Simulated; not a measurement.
## Single-point calculation of Sn4O7 (charge +2)

Sn4O7 (defect cell, 11 atoms in the cell, total charge +2), computed with DFT PBE+D3(BJ), scalar-relativistic, plane waves, PAW, no spin polarisation.

The structure derives from a Materials Project entry. Figures and captions count atoms from 1; the log counts them from 0 in places.

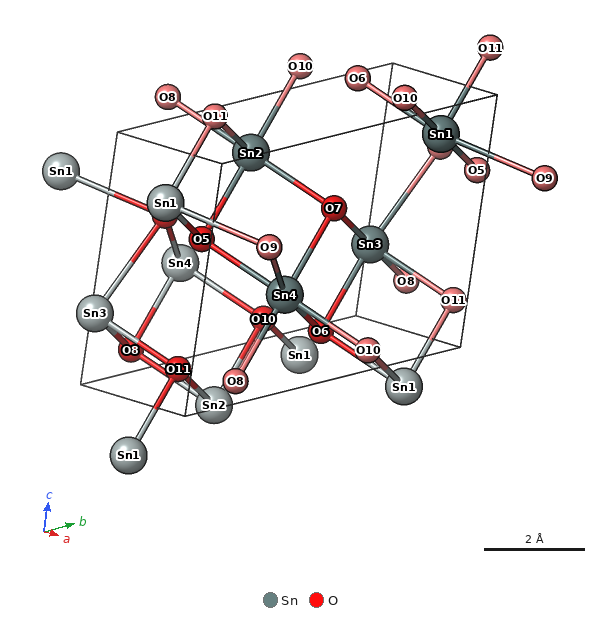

*The input geometry (ball-and-stick view of the cell of the calculation, seen slightly off an axis; neighbours outside the cell are drawn fainter; atoms are numbered from 1 in the order of the input).*

**The input**
```yaml
crystal:
  lattice:
    - [3.2375465924, 1.8691983966, 4.2928880043]
    - [-3.2375465924, 1.8691983966, 4.2928880043]
    - [0.0, -3.7383967932, 4.2928880043]
  atoms:
    - { symbol: Sn, position: [0.864786101, 0.864786101, 0.864786101] }
    - { symbol: Sn, position: [0.3647882246, 0.3647882246, 0.8647861258] }
    - { symbol: Sn, position: [0.3647882246, 0.8647861258, 0.3647882246] }
    - { symbol: Sn, position: [0.8647861258, 0.3647882246, 0.3647882246] }
    - { symbol: O, position: [0.6211712003, 0.1211725069, 0.6211712003] }
    - { symbol: O, position: [0.6211712003, 0.6211712003, 0.1211725069] }
    - { symbol: O, position: [0.6084038764, 0.6084038764, 0.6084038764] }
    - { symbol: O, position: [0.1211729409, 0.1211729409, 0.1211729409] }
    - { symbol: O, position: [0.1417146983, 0.1666836795, 0.6417180275] }
    - { symbol: O, position: [0.1084008301, 0.6084039388, 0.1084008301] }
    - { symbol: O, position: [0.6084039388, 0.1084008301, 0.1084008301] }
total_charge: 2
basis:
  ecutwfc: 420
kpoints:
  mp_grid: { grid: [6, 6, 6] }
hamiltonian:
  xc: pbe
  dispersion: d3bj
scf:
  occupations: { method: gaussian, width: 0.05 }
output:
  forces: true
  stress: true
  eigenvalues: true
  write_density: true
  write_potential: true
  elf: true
  volumetric_format: npy
```

Machine: 4 threads of Arm Neoverse V1, 24 GiB of memory available, shared host.

Launched with:
```bash
dft run input.yaml --threads 4 --pin off --max-ram 8192MiB --backend cpu --events-out ev --progress --plain --runs-dir out
```

**The program's output**
```
Warning: the atoms were moved onto the symmetric positions of the space group found under crystal.symmetry.tolerance 1.0e-5 (fractional; no operation is sought that the atoms, as they stand in a round, miss by more than twice it, and no atom is moved by as much as it), and the run uses the moved positions. Before a round's move an operation carried an atom to 2.84e-5 Å from where it should land, the largest such distance. Atom 6 (counting from 0) moved farthest, by 1.42e-5 Å; the longest move in fractions of the cell, of whichever atom, is 0.23 of the tolerance, in 1 round. To run the atoms as typed, lower crystal.symmetry.tolerance until the operations that they miss are no longer found, or set crystal.symmetry.detect: false (a key that needs symmetry detection or time reversal refuses this as the deck is read). The positions used, in the order of the run's atom list: position: [0.8647871628, 0.8647861134, 0.8647871627999999]; position: [0.36478717520000004, 0.3647882246, 0.8647871752]; position: [0.3647871628, 0.8647861134, 0.36478716280000006]; position: [0.8647871752, 0.3647882246, 0.3647871752]; position: [0.6211720706, 0.1211727239, 0.6211720705999999]; position: [0.6211718536, 0.6211712003, 0.1211718536]; position: [0.60840235325, 0.6084039076000001, 0.60840235325]; position: [0.12117207060000004, 0.1211727239, 0.1211720706]; position: [0.14171636290000003, 0.1666836795, 0.6417163629]; position: [0.10840235325000008, 0.6084039076000001, 0.10840235325000004]; position: [0.6084023844500001, 0.1084008301, 0.10840238445000007]; The lattice was moved too: crystal.lattice keeps the space group found at crystal.symmetry.tolerance 1.0e-5 only nearly: the operation that it misses by the most changes a squared length by the fraction 3.34e-11. The run uses the lattice that is a stretch of the typed one, with no rotation, onto the one that keeps every operation to a double's rounding (on a very oblique basis the stretch itself rounds by more); the deck's lattice vector that moved farthest moved by 3.13e-11 Å. To run the lattice as typed, set crystal.symmetry.detect: false, as for the atoms. crystal.lattice made exact, in Å and degrees: [[3.2375465923687408, 1.8691983966, 4.2928880043], [-3.2375465923843705, 1.8691983966270718, 4.2928880043], [1.5629863449368472e-11, -3.738396793227072, 4.2928880043]]. Pasted over the deck's crystal.lattice, beside positions in fractional coordinates, it runs the same cell (given as lengths and angles, that cell in the form's own orientation, a rigid turn of the misfit's size from the one run here, for which a checkpoint.post_process_only pass over this run's state can be refused: where this run relaxes nothing, give such a pass this deck's own crystal.lattice, as typed; behind a relaxation, as crystal.lattice, the state's own cell, identity.cell in its checkpoint.json), and a matrix so pasted ends this notice, except on a very skew basis of the lattice, where the rounding of the pasted numbers themselves can read as a misfit: the cell is then moved again, and that move is told again. The lattice as run is in this notice's lattice.as_run_ang field (Run.prep()["deck_notices"] in Python, the deck_notice line of an events file, deck_notices of dft run --dry-run=json, or deck_notices in record.json in the deck's checkpoint.write directory).
Engine: dft, aarch64-unknown-linux-gnu
Pseudopotentials: kind: paw
Pseudopotential: Sn, paw, valence charge 14, recommended cutoff 420 eV (normal), Sn.paw
Pseudopotential: O, paw, valence charge 6, recommended cutoff 420 eV (normal), O.paw
Functional definition: PBE
  parameter kappa = 0.804
  parameter beta = 0.06672455060314922
  exchange = pbe_x(kappa = kappa, mu = beta*pi^2/3)
  correlation = pbe_c(beta = beta)
Crystal: 11 atoms, lattice volume = 155.873 Å³
Basis set: ecut = 420 eV, 3045 PW (Γ), exchange–correlation on 80×80×80 points (8 copies of the dense FFT grid, shifted against one another)
Bands: 59, of which v1, the nominal top of the filled ones, is band 48 counted from 1 (47 counted from 0)
Symmetry: 2 space group operations
Space group: Cm (ITA 8), of the structure as read, at distance tolerance 5.4e-5 Å
k-points: 68 of 216 (time reversal used)
Non-local potential: Sn, projectors of the file, l = 0: 2, l = 1: 2, l = 2: 2, l = 3: 2
Non-local potential: O, projectors of the file, l = 0: 2, l = 1: 2, l = 2: 1
PAW form: soft (Blöchl's): semilocal exchange-correlation on the pseudo side does not see the compensation charge
PAW one-centre angular grid: Sn, 590 points (default); XC on 64 Gauss nodes
PAW one-centre angular grid: O, 110 points (default); XC on 64 Gauss nodes
Initial density: superposition of atomic densities (neutral atoms scaled as one to the charged cell's electrons: chi_scale 0, normalization atom), corrected by the library's trained network
Initial wavefunctions: pseudopotential atomic-orbital guess
Functional: x = pbe(κ = 0.804, μ = 0.2195149727645171), c = pbe(β = 0.06672455060314922)
SCF iter   1: F=—  HF=-28085.838842 eV  |F-HF|=—  |Δ(HF+E_count)|=         —  Δρ=5.19e-2  dr2=5.57e0  ethr=1.77e-3  ⟨swp⟩=5.6  Hψ=15560  notcnv=0  defer=75
preconditioner: auto → Kerker (q_TF=auto, 2.517 Å⁻¹)  [metal: Δε(μ)=0.013 eV  Ē_g=18.620 eV  σ=0.050 eV  W_gap=0.14  n_scr=50 (ndim 8)  ℏωp=29.1 eV  f_vac=0.067  D(μ)=1.23/eV (n_scr^D=0)]
SCF iter   2: F=—  HF=-28084.508214 eV  |F-HF|=—  |Δ(HF+E_count)|=    1.33e0  Δρ=2.95e-2  dr2=2.12e0  ethr=1.77e-3  ⟨swp⟩=2.1  Hψ=8156  notcnv=0  defer=449
preconditioner: auto → Resta (q_TF=auto, 2.517 Å⁻¹)  ε∞=3.6  [insulator: Δε(μ)=0.117 eV  Ē_g=18.248 eV  σ=0.050 eV  W_gap=0.89  n_scr=50 (ndim 8)  ℏωp=29.1 eV  f_vac=0.064  D(μ)=0.12/eV (n_scr^D=0)  ε∞_Penn≈3.6]
SCF iter   3: F=—  HF=-28084.036841 eV  |F-HF|=—  |Δ(HF+E_count)|=   4.71e-1  Δρ=3.64e-2  dr2=3.05e0  ethr=1.77e-3  ⟨swp⟩=3.3  Hψ=7207  notcnv=0  defer=449
SCF iter   4: F=—  HF=-28083.730210 eV  |F-HF|=—  |Δ(HF+E_count)|=   3.07e-1  Δρ=1.51e-2  dr2=4.30e-1  ethr=1.77e-3  ⟨swp⟩=2.2  Hψ=5662  notcnv=0  defer=397
SCF iter   5: F=—  HF=-28083.673718 eV  |F-HF|=—  |Δ(HF+E_count)|=   5.65e-2  Δρ=7.74e-3  dr2=1.08e-1  ethr=4.48e-4  ⟨swp⟩=2.0  Hψ=4608  notcnv=0  defer=400
SCF iter   6: F=—  HF=-28083.662912 eV  |F-HF|=—  |Δ(HF+E_count)|=   1.08e-2  Δρ=2.75e-3  dr2=1.55e-2  ethr=1.12e-4  ⟨swp⟩=2.0  Hψ=5007  notcnv=0  defer=400
SCF iter   7: F=—  HF=-28083.664329 eV  |F-HF|=—  |Δ(HF+E_count)|=   1.42e-3  Δρ=1.39e-3  dr2=3.81e-3  ethr=1.62e-5  ⟨swp⟩=2.0  Hψ=5057  notcnv=0  defer=400
SCF iter   8: F=—  HF=-28083.665261 eV  |F-HF|=—  |Δ(HF+E_count)|=   9.32e-4  Δρ=7.81e-4  dr2=1.03e-3  ethr=3.97e-6  ⟨swp⟩=2.0  Hψ=5099  notcnv=0  defer=400
SCF iter   9: F=—  HF=-28083.665735 eV  |F-HF|=—  |Δ(HF+E_count)|=   4.74e-4  Δρ=2.78e-4  dr2=1.21e-4  ethr=1.08e-6  ⟨swp⟩=2.0  Hψ=5072  notcnv=0  defer=400
SCF iter  10: F=—  HF=-28083.665888 eV  |F-HF|=—  |Δ(HF+E_count)|=   1.52e-4  Δρ=1.54e-4  dr2=3.81e-5  ethr=1.26e-7  ⟨swp⟩=2.0  Hψ=5229  notcnv=0  defer=400
SCF iter  11: F=—  HF=-28083.665934 eV  |F-HF|=—  |Δ(HF+E_count)|=   4.61e-5  Δρ=1.15e-4  dr2=2.16e-5  ethr=3.97e-8  ⟨swp⟩=2.0  Hψ=5335  notcnv=0  defer=400
SCF iter  12: F=—  HF=-28083.665937 eV  |F-HF|=—  |Δ(HF+E_count)|=   3.04e-6  Δρ=3.85e-5  dr2=1.73e-6  ethr=2.25e-8  ⟨swp⟩=2.0  Hψ=5006  notcnv=0  defer=400
SCF iter  13: F=—  HF=-28083.665939 eV  |F-HF|=—  |Δ(HF+E_count)|=   2.14e-6  Δρ=9.16e-6  dr2=1.23e-7  ethr=1.80e-9  ⟨swp⟩=2.0  Hψ=5053  notcnv=0  defer=400
SCF iter  14: F=—  HF=-28083.665939 eV  |F-HF|=—  |Δ(HF+E_count)|=   3.09e-7  Δρ=1.20e-5  dr2=2.66e-7  ethr=1.04e-10  ⟨swp⟩=18.4  Hψ=33207  notcnv=0
SCF iter  15: F=-28083.665939 eV  HF=-28083.665939 eV  |F-HF|=9.80e-9  |Δ(HF+E_count)|=   2.67e-9  Δρ=3.68e-6  dr2=2.32e-8  ethr=1.04e-10  ⟨swp⟩=7.8  Hψ=25035  notcnv=0
SCF 1 converged in 15 iterations: F = -28083.665939 eV  dr2 = 2.32e-8
  greatest PAW one-centre occupation: 0.995 electrons in one spin orbital (limit 2), on the Sn atom at site 3 (counted from 0), in its partial waves of l = 2
```

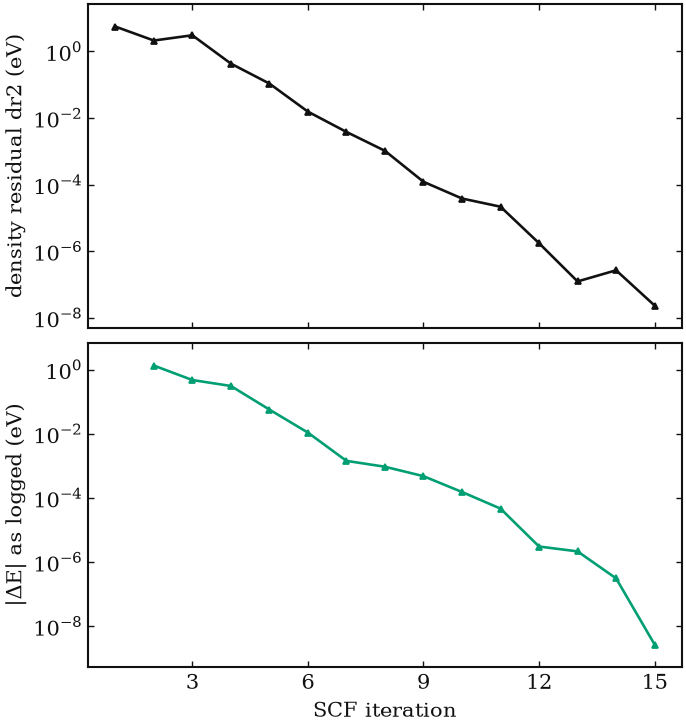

*Convergence of the self-consistent field: density residual dr2 and size of the energy change against the SCF iteration.*

The residual comes down, with one marked jump up, by a factor of about 2, at step 14.

```
SCF converged after 15 iterations
Free energy (F): -28083.665939 eV
Harris-Foulkes:  -28083.665939 eV  (|F-HF|=9.80e-9)
Internal energy: -28083.665474 eV  (E = F + TS)
E sigma→0 (E₀):  -28083.665707 eV
Entropy (-TS):   -0.000465 eV (-0.042 meV/atom)
Fermi energy:    7.569993 eV
--- Per-component energies (eV) ---
  E_band       = -427.643425
  E_kinetic    = 1938.105190
  E_local      = -6344.220590  (includes V_loc(G=0)·N_el)
  E_nonlocal   = 212.753456
  E_hartree    = 3244.633518
  E_xc         = -2013.973144
  E_vxc        = -1003.587436  (∫ρ·V_xc dr)
  E_paw        = -17681.181229  (= ΣΔE_a)
  E_vpaw       = -1719.980274  (= ΣTr[D̂ρ^β])
  E_aug_tail   = 0.016524  (compensation charges beyond the density's cutoff)
  E_ewald      = -7437.586673
  E_disp       = -2.212527  (pairwise vdW)
  E_smearing   = -0.000465  (= −TS)
  E_closure    = 0.000000  (closes the sum)
  E_deformation_potential = 31.515067  (in the stress; not in F)
  Σ components = -28083.665939   (vs F -28083.665939, Δ=0.00e0)
--- Forces (eV/Å), atoms counted from 1 ---
  atom   1  Sn    -2.27339927    -0.92119361     1.93066954
  atom   2  Sn     2.11924149    -1.22354465     1.08312832
  atom   3  Sn    -0.33892256     2.42941833     1.93066954
  atom   4  Sn     0.45853541    -0.26473554    -0.27652051
  atom   5  O      1.01198741     0.50280960     0.21587339
  atom   6  O      0.08802724    -0.05082255    -0.09357024
  atom   7  O     -1.20524264    -0.70021167    -0.57888819
  atom   8  O      0.07054782    -1.12781161     0.21587339
  atom   9  O      0.03545351    -0.02046909    -3.51159927
  atom  10  O      0.00377977     1.39387658    -0.57888819
  atom  11  O      0.02998752    -0.01731330    -0.33679554
  max |Σ_I F_I| component: 4.78e-5 eV/Å
--- Stress (GPa, compression-positive) ---
        3.505024       0.046709      -0.645488
        0.046709       3.558959       0.372673
       -0.645488       0.372672      -9.287324
  P = ⅓ Tr σ = -0.7411 GPa (-7.411 kbar)
--- Band table (eV; the first three rows and the last of 68) ---
  k-point 0: bands = ["-13.3898", "-13.3088", "-13.0681", "-12.7433", "-12.6757", "-12.6630", "-12.5892", "-12.5715", "-12.5531", "-12.5142", "-12.4868", "-12.4711", "-12.4597", "-12.4331", "-12.4094", "-12.2466", "-12.2013", "-12.0792", "-12.0595", "-12.0350", "-10.5805", "-9.9405", "-9.6241", "-8.6325", "-8.0858", "-7.9689", "-7.6860", "0.7124", "0.9722", "1.3254", "2.5362", "2.9464", "3.0448", "3.1301", "4.1894", "4.3998", "5.0074", "5.9887", "6.0797", "6.3035", "6.3318", "6.4229", "6.6324", "6.7928", "6.9508", "7.0405", "7.3742", "7.4701", "7.6522", "10.6356", "10.7898", "11.2441", "12.5743", "13.2667", "13.5685", "14.4598", "15.4973", "15.6883", "16.5382"]
  k-point 1: bands = ["-13.3510", "-13.2762", "-13.0513", "-12.7331", "-12.6859", "-12.6607", "-12.5943", "-12.5730", "-12.5467", "-12.5293", "-12.4946", "-12.4770", "-12.4690", "-12.4411", "-12.4260", "-12.2981", "-12.2237", "-12.0868", "-12.0681", "-12.0392", "-10.5335", "-9.9332", "-9.5201", "-8.6442", "-8.1349", "-8.0010", "-7.7314", "0.7770", "1.0119", "1.4096", "2.6286", "2.9875", "3.1607", "3.2103", "4.1784", "4.2965", "4.9679", "5.7508", "5.9456", "6.1392", "6.3265", "6.4139", "6.5715", "6.7379", "6.9270", "7.1278", "7.3281", "7.4292", "7.6428", "10.4066", "10.9684", "11.3959", "12.7596", "13.4508", "13.8449", "14.4826", "15.4243", "15.8379", "16.5458"]
  k-point 2: bands = ["-13.2580", "-13.1857", "-13.0152", "-12.7882", "-12.6878", "-12.6449", "-12.6112", "-12.5732", "-12.5601", "-12.5411", "-12.5185", "-12.5043", "-12.4974", "-12.4524", "-12.4224", "-12.3996", "-12.2615", "-12.1025", "-12.0803", "-12.0454", "-10.4223", "-9.9473", "-9.2749", "-8.6859", "-8.2277", "-8.0749", "-7.8325", "0.9165", "1.0899", "1.5769", "2.8052", "3.1553", "3.2683", "3.5393", "4.0401", "4.2935", "4.9811", "5.0987", "5.6560", "5.8310", "6.0367", "6.3156", "6.5527", "6.7269", "6.8704", "7.0185", "7.4105", "7.4844", "7.7842", "10.0248", "11.0575", "11.7669", "13.1663", "13.8184", "14.4881", "14.7165", "15.1861", "15.9702", "16.4100"]
  k-point 67: bands = ["-13.3954", "-13.3086", "-13.0687", "-12.7499", "-12.6772", "-12.6635", "-12.5908", "-12.5726", "-12.5523", "-12.5175", "-12.4881", "-12.4745", "-12.4619", "-12.4362", "-12.4095", "-12.2484", "-12.2047", "-12.0815", "-12.0586", "-12.0344", "-10.2971", "-9.8623", "-9.6685", "-8.6272", "-8.2497", "-8.1097", "-7.9331", "0.9403", "1.4054", "1.8243", "2.5132", "3.3939", "3.5595", "3.5736", "4.5672", "4.6560", "5.1525", "5.3855", "5.3861", "5.4775", "6.1174", "6.1544", "6.1667", "6.2948", "6.3155", "6.3476", "6.7125", "6.9913", "8.5154", "10.6808", "10.6939", "11.8204", "12.5990", "13.6742", "14.4991", "15.2717", "15.6858", "16.1514", "17.0736"]
```

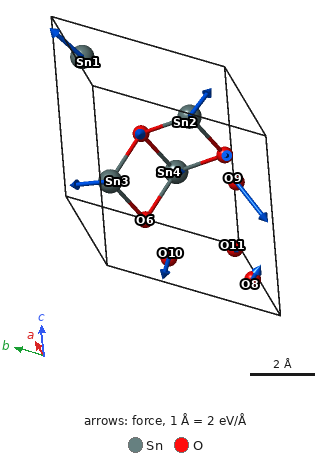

*Forces on the atoms as blue arrows (ball-and-stick view of the cell of the calculation, seen at an oblique angle; atoms are numbered from 1 in the order of the input); the smallest are left out.*

The largest act on O9 (3.51 eV/Å); Sn1, Sn3 (3.12 eV/Å); Sn2 (2.68 eV/Å); O7, O10 (1.51 eV/Å), among others. The geometry is not a stationary point of this energy.

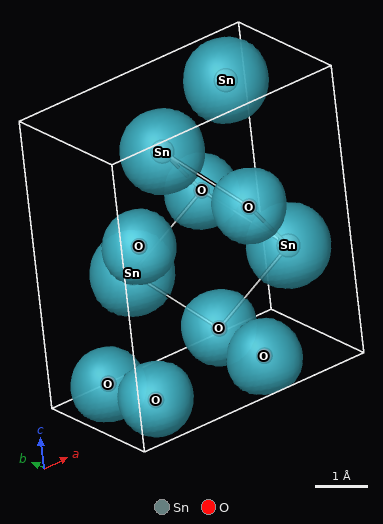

*Isosurface of the valence electron density at 1 e/Å³ (cyan), seen slightly off an axis. Sticks mark near contacts. The outline is the calculation cell.*

At this value the density breaks into separate islands; it holds about 70 % of the electrons treated as valence (semicore included). It is pinched off along the Sn–O (2.12 Å), Sn–O (2.34 Å) and Sn–O (2.45 Å) contacts. On the grid the lowest density along these lines, outside the cores, is 0.59 e/Å³ (Sn–O, 2.12 Å), 0.39 e/Å³ (Sn–O, 2.34 Å) and 0.32 e/Å³ (Sn–O, 2.45 Å). The fields are those of the smooth PAW valence density.

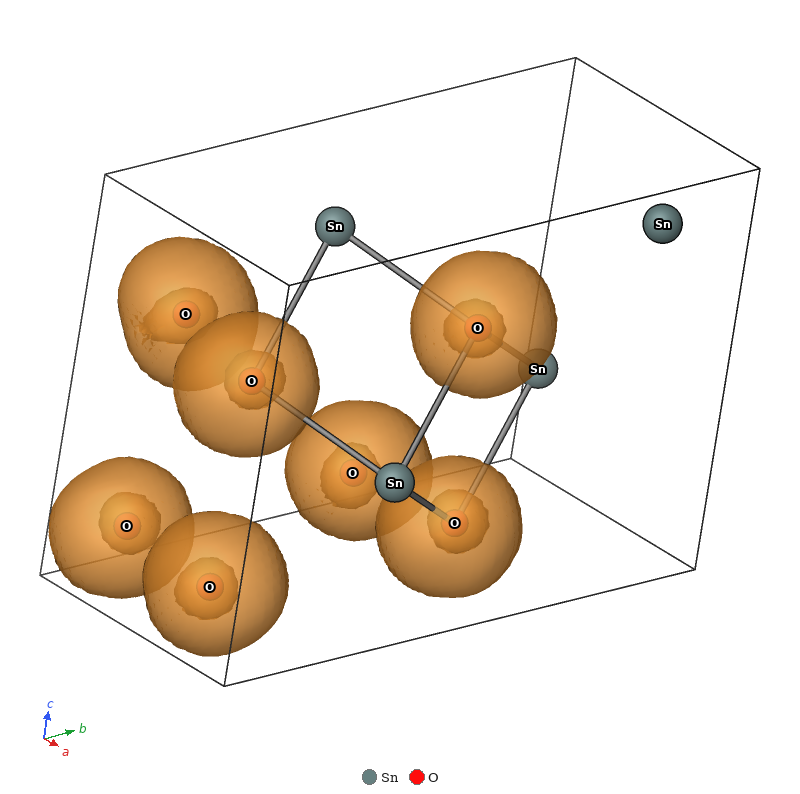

*Isosurface of the electron localisation function at 0.7 (orange), seen slightly off an axis. Core shells and regions of very low density are left out. Sticks mark near contacts. The outline is the calculation cell.*

Along the contacts the grid gives the following. Sn–O (2.12 Å): the ELF is about 0.25 at the midpoint. Sn–O (2.34 Å): the ELF is about 0.25 at the midpoint.

**Results in brief**

```tsv
quantity	value
outcome	converged
electrons treated	96
free energy	−28083.6659 eV
Fermi energy	7.570 eV
gap on the k-point mesh	0.12 eV
pressure	−0.74 GPa
largest force (length of the vector)	3.512 eV/Å
wall time	36 s (CPU time 2.4 min)
peak memory	0.77 GiB
```

Warnings of the run: the structure was made exactly symmetric.
